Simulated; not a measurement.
## C₂H₇ClSSi: molecular dynamics (part 1 of 2)

The run: molecular dynamics of C₂H₇ClSSi. Method and program: RKS r2SCAN-d3bj/6-31G*.

The geometry comes from this level: PBE0-D4/def2-TZVP. Figures and captions count atoms from 1; the log counts them from 0 in places.

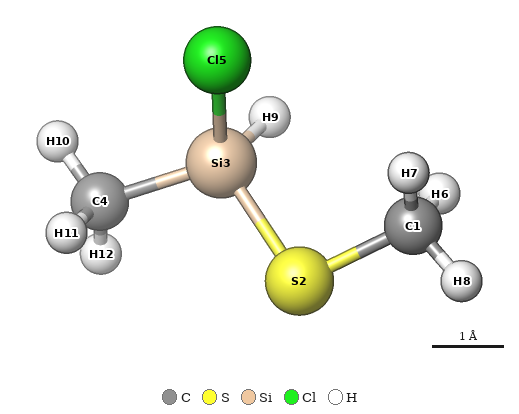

*The structure as given in the input (ball-and-stick view, seen at a tilt; atoms are numbered from 1 in the order of the input).*

Bond lengths as drawn: Cl–Si 2.07 Å, C–H 1.09 Å, C–S 1.82 Å, C–Si 1.85 Å, H–Si 1.48 Å and S–Si 2.11 Å.

### The input
```yaml
crystal:
  periodic: [false, false, false]
  atoms:
    - {symbol: C, position_ang: [-0.755630, 2.244692, -0.284909]}
    - {symbol: S, position_ang: [0.495893, 1.058615, -0.854795]}
    - {symbol: Si, position_ang: [-0.076083, -0.632321, 0.277562]}
    - {symbol: C, position_ang: [1.043073, -2.043231, -0.160294]}
    - {symbol: Cl, position_ang: [0.059876, -0.241184, 2.304424]}
    - {symbol: H, position_ang: [-1.761704, 1.883474, -0.497125]}
    - {symbol: H, position_ang: [-0.644070, 2.437285, 0.781339]}
    - {symbol: H, position_ang: [-0.586096, 3.168934, -0.835882]}
    - {symbol: H, position_ang: [-1.511307, -0.932400, 0.049560]}
    - {symbol: H, position_ang: [0.779349, -2.927100, 0.424338]}
    - {symbol: H, position_ang: [2.082841, -1.786493, 0.051354]}
    - {symbol: H, position_ang: [0.950761, -2.285673, -1.221572]}
basis:
  gaussian: {orbitals: "6-31G*"}
hamiltonian: {xc: {name: r2SCAN}, dispersion: d3bj}
md: {timestep: 1 fs, n_steps: 30, ensemble: nvt_langevin, temperature: 500, initial_velocities: maxwell_boltzmann, friction: 0.01, seed: 593}
```

Machine: 4 threads of Arm Neoverse V1, 23 GiB of memory available, shared host.

Command:
```bash
dft run in.yaml --threads 4 --pin off --events-out ev --progress --plain --max-ram 10444MiB
```

### Log
```
Warning: the engine holds no damping parameters fitted to this dispersion correction and functional, so the run takes those fitted to r2scan beside the three-body term, which d3bj leaves out (hamiltonian.dispersion, under Limitations)
Functional definition: r2SCAN
  name "r2SCAN"
  cite "Furness, Kaplan, Ning, Perdew & Sun, J. Phys. Chem. Lett. 11, 8208 (2020) doi:10.1021/acs.jpclett.0c02405"
  cite "Furness, Kaplan, Ning, Perdew & Sun, J. Phys. Chem. Lett. 11, 9248 (2020) doi:10.1021/acs.jpclett.0c03077"
  parent r2scan
  parameter k0 = 0.174
  parameter k1 = 0.065
  parameter a1 = 4.9479
  exchange = r2scan_x(k0 = k0, k1 = k1, a1 = a1)
  correlation = r2scan_c
1289 factors; their error is unknown
mean field evaluation 1: about -33414.6296 eV, gradient 5.4e1 eV
mean field evaluation 2: about -33410.4137 eV, gradient 6.4e1 eV
mean field evaluation 4: about -33421.4025 eV, gradient 2.0e0 eV
mean field evaluation 8: about -33421.4155 eV, gradient 6.4e-2 eV
mean field evaluation 16: about -33421.3255 eV, gradient 1.9e-4 eV
mean field -33421.32552595 eV, -1228.2110592904 hartree, gradient 4.1e-5 eV, S^2 0.000000; 0 other end points of the search recorded, 0 dependent functions left out
the calculation of the forces begins
reference -33421.32553488 eV, -1228.2110596188 hartree; 33, 33 occupied and 68, 68 virtual orbitals, 1289 factors
md step     0: t =     0.00 fs  T =   458.3 K  F+E_penalty+E_count = -33421.42210906 eV  E_kin = 0.710930 eV  (28 SCF iters)
these checks for a lower state are left out or cut short: starts, cluster_reference, orbital_swaps, neighbouring_geometries, increment
1289 factors; their error is unknown
mean field -33421.25156240 eV, -1228.2083411801 hartree, gradient 8.9e-6 eV, S^2 0.000000; 0 other end points of the search recorded, 0 dependent functions left out
the calculation of the forces begins
reference -33421.25157134 eV, -1228.2083415088 hartree; 33, 33 occupied and 68, 68 virtual orbitals, 1289 factors
md step     1: t =     1.00 fs  T =   456.2 K  F+E_penalty+E_count = -33421.34813086 eV  E_kin = 0.707581 eV  (30 SCF iters)
[... from here on the SCF iterations and repeated set-up lines of each step are left out, up to the last step ...]
md step     2: t =     2.00 fs  T =   380.3 K  F+E_penalty+E_count = -33421.21311232 eV  E_kin = 0.589940 eV  (31 SCF iters)
md step     3: t =     3.00 fs  T =   351.1 K  F+E_penalty+E_count = -33421.16702972 eV  E_kin = 0.544649 eV  (31 SCF iters)
md step     4: t =     4.00 fs  T =   324.2 K  F+E_penalty+E_count = -33421.18600773 eV  E_kin = 0.502811 eV  (30 SCF iters)
md step     5: t =     5.00 fs  T =   316.2 K  F+E_penalty+E_count = -33421.16029888 eV  E_kin = 0.490454 eV  (30 SCF iters)
md step     6: t =     6.00 fs  T =   262.8 K  F+E_penalty+E_count = -33421.07292591 eV  E_kin = 0.407641 eV  (29 SCF iters)
md step     7: t =     7.00 fs  T =   222.8 K  F+E_penalty+E_count = -33420.98526632 eV  E_kin = 0.345545 eV  (30 SCF iters)
md step     8: t =     8.00 fs  T =   221.4 K  F+E_penalty+E_count = -33420.97216272 eV  E_kin = 0.343409 eV  (30 SCF iters)
md step     9: t =     9.00 fs  T =   275.6 K  F+E_penalty+E_count = -33421.05203617 eV  E_kin = 0.427424 eV  (30 SCF iters)
md step    10: t =    10.00 fs  T =   313.9 K  F+E_penalty+E_count = -33421.16426701 eV  E_kin = 0.486974 eV  (30 SCF iters)
md step    11: t =    11.00 fs  T =   320.1 K  F+E_penalty+E_count = -33421.21063826 eV  E_kin = 0.496501 eV  (31 SCF iters)
md step    12: t =    12.00 fs  T =   299.4 K  F+E_penalty+E_count = -33421.16148025 eV  E_kin = 0.464396 eV  (31 SCF iters)
md step    13: t =    13.00 fs  T =   284.0 K  F+E_penalty+E_count = -33421.08690603 eV  E_kin = 0.440471 eV  (31 SCF iters)
md step    14: t =    14.00 fs  T =   304.6 K  F+E_penalty+E_count = -33421.07845626 eV  E_kin = 0.472435 eV  (31 SCF iters)
md step    15: t =    15.00 fs  T =   319.0 K  F+E_penalty+E_count = -33421.12600253 eV  E_kin = 0.494840 eV  (30 SCF iters)
md step    16: t =    16.00 fs  T =   320.5 K  F+E_penalty+E_count = -33421.13273258 eV  E_kin = 0.497136 eV  (30 SCF iters)
md step    17: t =    17.00 fs  T =   276.8 K  F+E_penalty+E_count = -33421.08056978 eV  E_kin = 0.429348 eV  (30 SCF iters)
md step    18: t =    18.00 fs  T =   246.5 K  F+E_penalty+E_count = -33421.03009390 eV  E_kin = 0.382413 eV  (30 SCF iters)
md step    19: t =    19.00 fs  T =   267.2 K  F+E_penalty+E_count = -33421.04824327 eV  E_kin = 0.414414 eV  (30 SCF iters)
md step    20: t =    20.00 fs  T =   292.3 K  F+E_penalty+E_count = -33421.12371035 eV  E_kin = 0.453343 eV  (30 SCF iters)
md step    21: t =    21.00 fs  T =   340.0 K  F+E_penalty+E_count = -33421.18543445 eV  E_kin = 0.527369 eV  (30 SCF iters)
md step    22: t =    22.00 fs  T =   346.6 K  F+E_penalty+E_count = -33421.17921342 eV  E_kin = 0.537692 eV  (30 SCF iters)
md step    23: t =    23.00 fs  T =   337.1 K  F+E_penalty+E_count = -33421.14061162 eV  E_kin = 0.522869 eV  (30 SCF iters)
md step    24: t =    24.00 fs  T =   376.9 K  F+E_penalty+E_count = -33421.14309777 eV  E_kin = 0.584578 eV  (31 SCF iters)
md step    25: t =    25.00 fs  T =   394.8 K  F+E_penalty+E_count = -33421.18311785 eV  E_kin = 0.612385 eV  (30 SCF iters)
md step    26: t =    26.00 fs  T =   411.4 K  F+E_penalty+E_count = -33421.18491496 eV  E_kin = 0.638136 eV  (30 SCF iters)
md step    27: t =    27.00 fs  T =   362.5 K  F+E_penalty+E_count = -33421.13041879 eV  E_kin = 0.562281 eV  (29 SCF iters)
md step    28: t =    28.00 fs  T =   334.6 K  F+E_penalty+E_count = -33421.07548189 eV  E_kin = 0.519015 eV  (31 SCF iters)
md step    29: t =    29.00 fs  T =   345.1 K  F+E_penalty+E_count = -33421.06481024 eV  E_kin = 0.535237 eV  (30 SCF iters)
these checks for a lower state are left out or cut short: starts, cluster_reference, orbital_swaps, neighbouring_geometries, increment
1289 factors; their error is unknown
mean field -33421.00639150 eV, -1228.1993313160 hartree, gradient 1.1e-5 eV, S^2 0.000000; 0 other end points of the search recorded, 0 dependent functions left out
the calculation of the forces begins
reference -33421.00640066 eV, -1228.1993316524 hartree; 33, 33 occupied and 68, 68 virtual orbitals, 1289 factors
1289 factors; their error is unknown
mean field evaluation 256: about -33421.0963 eV, gradient 7.1e-1 eV
mean field -33421.00639150 eV, -1228.1993313160 hartree, gradient 1.3e-5 eV, S^2 0.000000; 1 other end points of the search recorded, 0 dependent functions left out
the calculation of the forces begins
reference -33421.00640066 eV, -1228.1993316524 hartree; 33, 33 occupied and 68, 68 virtual orbitals, 1289 factors
md step    30: t =    30.00 fs  T =   350.6 K  F+E_penalty+E_count = -33421.10310866 eV  E_kin = 0.543871 eV  (30 SCF iters)
```

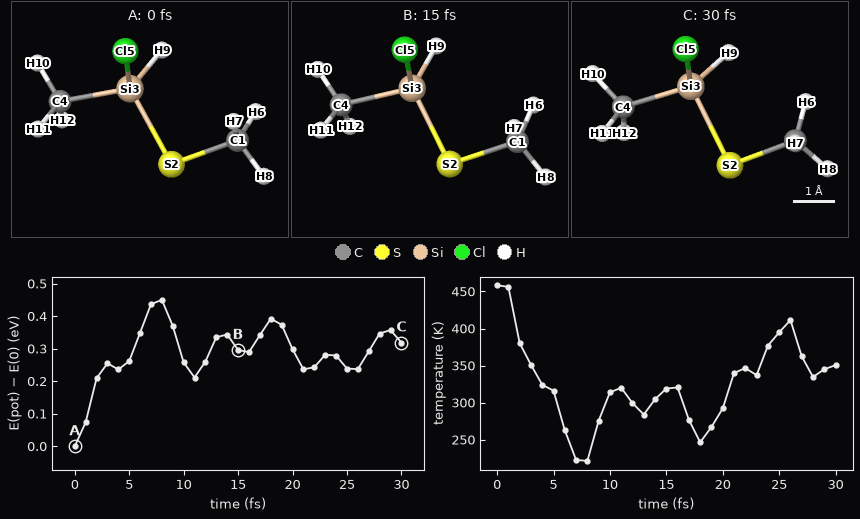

*Frames of the molecular dynamics (ball-and-stick, seen at a tilt) above the curves, on which the letters mark them.*

The trajectory kept here has 31 frames over 30 fs. The temperature starts at 458 K, ranges from 221 to 458 K and averages 333 K over the second half. The potential energy ends 0.319 eV above its first value. After an unweighted best fit of the last frame on the first, the root-mean-square displacement is 0.27 Å, and H7 has moved furthest (0.50 Å).

```
Total energy: -33421.10311781 eV, -1228.2028859422 hartree
Atom 0 at    -0.876809     2.147044    -0.327173 Å, force     0.737561     1.022124    -0.126475 eV/Å
Atom 1 at     0.469879     1.064303    -0.929605 Å, force    -0.230023    -0.233085     0.379885 eV/Å
Atom 2 at    -0.077236    -0.664235     0.237218 Å, force     0.246438     0.956529    -0.321122 eV/Å
Atom 3 at     1.249786    -1.830519    -0.291598 Å, force     1.450989    -2.076985     0.976283 eV/Å
Atom 4 at    -0.016252    -0.268680     2.313170 Å, force    -0.056115    -0.251129    -0.607483 eV/Å
Atom 5 at    -1.780878     1.583661    -0.179175 Å, force    -0.502706    -0.250225     0.521424 eV/Å
Atom 6 at    -0.526845     2.737686     0.540303 Å, force    -0.414866    -0.590010    -0.004106 eV/Å
Atom 7 at    -1.104001     2.883878    -1.092458 Å, force     0.057372     0.108198    -0.425259 eV/Å
Atom 8 at    -1.500168    -0.917286    -0.130335 Å, force     0.117722    -0.274394     0.279273 eV/Å
Atom 9 at     1.195850    -2.931577     0.034362 Å, force    -0.093455     1.545491     0.040012 eV/Å
Atom 10 at     2.250311    -1.433868     0.047887 Å, force    -0.903993    -0.309871     0.053066 eV/Å
Atom 11 at     1.385489    -1.926870    -1.358493 Å, force    -0.408922     0.353358    -0.765497 eV/Å
Dipole moment:    -0.140571    -0.158068    -0.212315 e Å
```

### Trajectory as extended XYZ (Å, eV, eV/Å), 31 frames, from step=0 to step=30
```
12
Properties=species:S:1:pos:R:3:forces:R:3 step=0 time_fs=0.0 energy=-33421.42211 temperature=458.3
C    -0.7556    2.2447   -0.2849   -0.1217   0.1352   0.0443
S     0.4959    1.0586   -0.8548    0.3388  -0.1212  -0.2574
Si   -0.0761   -0.6323    0.2776   -0.1276  -0.0276  -0.1242
C     1.0431   -2.0432   -0.1603   -0.0124   0.0061   0.0040
Cl    0.0599   -0.2412    2.3044    0.0165   0.0373   0.3186
H    -1.7617    1.8835   -0.4971   -0.1612  -0.0184  -0.0153
H    -0.6441    2.4373    0.7813   -0.0127   0.0618   0.1490
H    -0.5861    3.1689   -0.8359   -0.0020   0.1240  -0.0497
H    -1.5113   -0.9324    0.0496   -0.0703  -0.0140  -0.0142
H     0.7793   -2.9271    0.4243   -0.0035  -0.1297   0.0591
H     2.0828   -1.7865    0.0514    0.1440   0.0005   0.0164
H     0.9508   -2.2857   -1.2216    0.0120  -0.0541  -0.1306
12
Properties=species:S:1:pos:R:3:forces:R:3 step=1 time_fs=1.0 energy=-33421.34813 temperature=456.2
C    -0.7578    2.2413   -0.2865   -0.7888   0.0597  -0.6721
S     0.4964    1.0538   -0.8535    0.2588   0.0182  -0.3344
Si   -0.0792   -0.6307    0.2723   -0.0513  -0.0750   0.1265
C     1.0463   -2.0305   -0.1546    0.0180   0.8799  -1.4492
Cl    0.0605   -0.2419    2.3097   -0.0279   0.0213   0.1551
H    -1.7936    1.8799   -0.4996    0.6723   0.2512   0.2180
H    -0.6203    2.4533    0.7579   -0.0806   0.0304   0.7091
H    -0.5911    3.1761   -0.8308   -0.0281  -0.0788  -0.1106
H    -1.5014   -0.9653    0.0415   -0.1650   0.0280  -0.0145
H     0.7987   -2.8998    0.3781   -0.3884  -1.4336   1.0166
H     2.0773   -1.7857    0.0228    0.7104   0.2021   0.2993
H     0.9765   -2.2786   -1.2250   -0.1293   0.0965   0.0561
12
Properties=species:S:1:pos:R:3:forces:R:3 step=2 time_fs=2.0 energy=-33421.21311 temperature=380.3
C    -0.7608    2.2380   -0.2884   -1.0806   0.1220  -0.9918
S     0.4969    1.0487   -0.8522    0.1769   0.1569  -0.4094
Si   -0.0818   -0.6292    0.2671   -0.0420  -0.1259   0.3856
C     1.0489   -2.0166   -0.1500    0.1853   1.5027  -2.4052
Cl    0.0606   -0.2430    2.3153   -0.0693   0.0075  -0.0049
H    -1.8171    1.8793   -0.5002    1.1601   0.3823   0.3837
H    -0.5938    2.4724    0.7421   -0.1802  -0.0394   0.9333
H    -0.5963    3.1795   -0.8303   -0.0481  -0.2362  -0.1690
H    -1.4926   -0.9989    0.0337   -0.2171   0.0776  -0.0103
H     0.8159   -2.8854    0.3386   -0.6649  -2.4098   1.6738
H     2.0775   -1.7850   -0.0014    1.0569   0.3465   0.5123
H     1.0017   -2.2694   -1.2253   -0.2770   0.2159   0.1017
12
Properties=species:S:1:pos:R:3:forces:R:3 step=3 time_fs=3.0 energy=-33421.16703 temperature=351.1
C    -0.7656    2.2346   -0.2912   -0.9550   0.3905  -0.8363
S     0.4980    1.0441   -0.8508    0.0841   0.2906  -0.4766
Si   -0.0848   -0.6282    0.2616   -0.0734  -0.1507   0.6557
C     1.0515   -2.0017   -0.1477    0.2848   0.9617  -2.4050
Cl    0.0605   -0.2443    2.3211   -0.1091  -0.0086  -0.1692
H    -1.8295    1.8817   -0.4988    1.3027   0.3851   0.4775
H    -0.5664    2.4930    0.7358   -0.3465  -0.1821   0.7143
H    -0.6030    3.1818   -0.8339   -0.0653  -0.3982  -0.1908
H    -1.4864   -1.0293    0.0260   -0.2345   0.1260  -0.0035
H     0.8263   -2.8935    0.3179   -0.5849  -2.0963   1.5434
H     2.0844   -1.7823   -0.0213    1.1056   0.4099   0.6540
H     1.0229   -2.2571   -1.2236   -0.4086   0.2722   0.0366
12
Properties=species:S:1:pos:R:3:forces:R:3 step=4 time_fs=4.0 energy=-33421.18601 temperature=324.2
C    -0.7717    2.2322   -0.2948   -0.4931   0.8133  -0.3863
S     0.4986    1.0398   -0.8498   -0.0085   0.4261  -0.5407
Si   -0.0879   -0.6277    0.2558   -0.1636  -0.1876   0.9156
C     1.0550   -1.9869   -0.1476    0.3378  -0.5590  -1.7536
Cl    0.0604   -0.2456    2.3263   -0.1449  -0.0229  -0.3192
H    -1.8316    1.8859   -0.4925    1.1502   0.2957   0.4849
H    -0.5422    2.5115    0.7373   -0.5476  -0.3627   0.2336
H    -0.6109    3.1860   -0.8398   -0.0865  -0.5925  -0.1604
H    -1.4839   -1.0573    0.0190   -0.1948   0.1820   0.0076
H     0.8319   -2.9249    0.3128   -0.2501  -0.6748   0.8464
H     2.0970   -1.7776   -0.0341    0.9036   0.4049   0.7327
H     1.0404   -2.2419   -1.2224   -0.5026   0.2775  -0.0606
12
Properties=species:S:1:pos:R:3:forces:R:3 step=5 time_fs=5.0 energy=-33421.16030 temperature=316.2
C    -0.7776    2.2311   -0.2987    0.1626   1.1654   0.1863
S     0.4985    1.0357   -0.8497   -0.0784   0.5577  -0.6003
Si   -0.0911   -0.6268    0.2501   -0.2771  -0.2830   1.1523
C     1.0594   -1.9736   -0.1494    0.6500  -2.0141  -0.9930
Cl    0.0602   -0.2469    2.3305   -0.1760  -0.0313  -0.4482
H    -1.8236    1.8857   -0.4799    0.7450   0.1599   0.4074
H    -0.5251    2.5239    0.7433   -0.7173  -0.5146  -0.2730
H    -0.6197    3.1881   -0.8458   -0.1025  -0.6984  -0.1443
H    -1.4834   -1.0862    0.0137   -0.1153   0.2539   0.0204
H     0.8397   -2.9668    0.3154    0.0507   0.8228   0.1522
H     2.1171   -1.7705   -0.0393    0.4044   0.3363   0.7280
H     1.0533   -2.2261   -1.2214   -0.5460   0.2454  -0.1879
12
Properties=species:S:1:pos:R:3:forces:R:3 step=6 time_fs=6.0 energy=-33421.07293 temperature=262.8
C    -0.7827    2.2306   -0.3030    0.8927   1.4398   0.7243
S     0.4982    1.0320   -0.8501   -0.1337   0.6731  -0.6465
Si   -0.0947   -0.6258    0.2447   -0.3176  -0.3954   1.3664
C     1.0647   -1.9622   -0.1527    1.2033  -2.8957  -0.3270
Cl    0.0598   -0.2480    2.3340   -0.2046  -0.0364  -0.5585
H    -1.8104    1.8829   -0.4607    0.1726  -0.0228   0.2684
H    -0.5156    2.5317    0.7493   -0.8131  -0.6083  -0.6789
H    -0.6292    3.1870   -0.8535   -0.1153  -0.7307  -0.1390
H    -1.4816   -1.1115    0.0091   -0.0751   0.3106   0.0253
H     0.8507   -3.0046    0.3187    0.2184   1.8646  -0.3030
H     2.1438   -1.7596   -0.0377   -0.3050   0.2153   0.6367
H     1.0584   -2.2097   -1.2198   -0.5228   0.1859  -0.3680
12
Properties=species:S:1:pos:R:3:forces:R:3 step=7 time_fs=7.0 energy=-33420.98527 temperature=222.8
C    -0.7864    2.2307   -0.3073    1.5108   1.5068   1.1899
S     0.4977    1.0289   -0.8513   -0.1848   0.7637  -0.6739
Si   -0.0980   -0.6255    0.2398   -0.3266  -0.5015   1.5359
C     1.0712   -1.9534   -0.1569    1.6456  -3.2396   0.1163
Cl    0.0588   -0.2497    2.3367   -0.2283  -0.0399  -0.6491
H    -1.7976    1.8800   -0.4364   -0.4167  -0.2322   0.1156
H    -0.5128    2.5351    0.7527   -0.8203  -0.6308  -0.9303
H    -0.6417    3.1797   -0.8612   -0.0942  -0.5959  -0.2059
H    -1.4811   -1.1317    0.0051   -0.0347   0.3558   0.0279
H     0.8604   -3.0280    0.3148    0.2915   2.3918  -0.5139
H     2.1686   -1.7464   -0.0294   -0.9029   0.0904   0.4983
H     1.0571   -2.1910   -1.2211   -0.4393   0.1312  -0.5109
12
Properties=species:S:1:pos:R:3:forces:R:3 step=8 time_fs=8.0 energy=-33420.97216 temperature=221.4
C    -0.7896    2.2315   -0.3110    1.7840   1.2022   1.5219
S     0.4965    1.0262   -0.8534   -0.2336   0.8319  -0.6799
Si   -0.1011   -0.6257    0.2351   -0.3316  -0.6196   1.6624
C     1.0789   -1.9475   -0.1610    1.7870  -3.1899   0.2241
Cl    0.0572   -0.2518    2.3390   -0.2451  -0.0403  -0.7242
H    -1.7899    1.8747   -0.4107   -0.8184  -0.3961  -0.0115
H    -0.5192    2.5326    0.7507   -0.7213  -0.5613  -0.9684
H    -0.6593    3.1638   -0.8693   -0.0298  -0.2242  -0.3851
H    -1.4831   -1.1498    0.0044    0.0295   0.4040   0.0261
H     0.8702   -3.0309    0.3015    0.2885   2.4673  -0.5212
H     2.1833   -1.7333   -0.0159   -1.1916   0.0089   0.3501
H     1.0523   -2.1714   -1.2279   -0.3175   0.1170  -0.4943
12
Properties=species:S:1:pos:R:3:forces:R:3 step=9 time_fs=9.0 energy=-33421.05204 temperature=275.6
C    -0.7918    2.2324   -0.3137    1.5061   0.6531   1.5404
S     0.4946    1.0244   -0.8562   -0.2752   0.8667  -0.6668
Si   -0.1040   -0.6262    0.2307   -0.2863  -0.7521   1.7542
C     1.0877   -1.9444   -0.1641    1.6745  -2.7450   0.0219
Cl    0.0554   -0.2540    2.3411   -0.2576  -0.0377  -0.7865
H    -1.7925    1.8663   -0.3858   -0.7739  -0.4107  -0.0929
H    -0.5318    2.5272    0.7412   -0.5286  -0.4003  -0.7590
H    -0.6796    3.1445   -0.8835    0.0316   0.1661  -0.5506
H    -1.4848   -1.1670    0.0070    0.0796   0.4480   0.0157
H     0.8847   -3.0117    0.2826    0.1877   2.0920  -0.3608
H     2.1869   -1.7227    0.0014   -1.1789  -0.0026   0.2133
H     1.0477   -2.1499   -1.2390   -0.1791   0.1224  -0.3289
12
Properties=species:S:1:pos:R:3:forces:R:3 step=10 time_fs=10.0 energy=-33421.16427 temperature=313.9
C    -0.7930    2.2336   -0.3151    0.8315   0.1042   1.1287
S     0.4925    1.0238   -0.8591   -0.3027   0.8662  -0.6380
Si   -0.1070   -0.6269    0.2269   -0.1873  -0.8900   1.8042
C     1.0979   -1.9435   -0.1672    1.3544  -1.8351  -0.5309
Cl    0.0531   -0.2556    2.3430   -0.2664  -0.0349  -0.8372
H    -1.8020    1.8533   -0.3661   -0.3822  -0.2791  -0.1480
H    -0.5479    2.5197    0.7249   -0.2745  -0.1609  -0.2848
H    -0.7005    3.1302   -0.9029    0.0586   0.3408  -0.5767
H    -1.4855   -1.1840    0.0114    0.1110   0.4873  -0.0004
H     0.9052   -2.9754    0.2589   -0.0277   1.1978  -0.0069
H     2.1807   -1.7141    0.0188   -0.8827   0.0600   0.1098
H     1.0436   -2.1281   -1.2548   -0.0317   0.1435  -0.0198
```
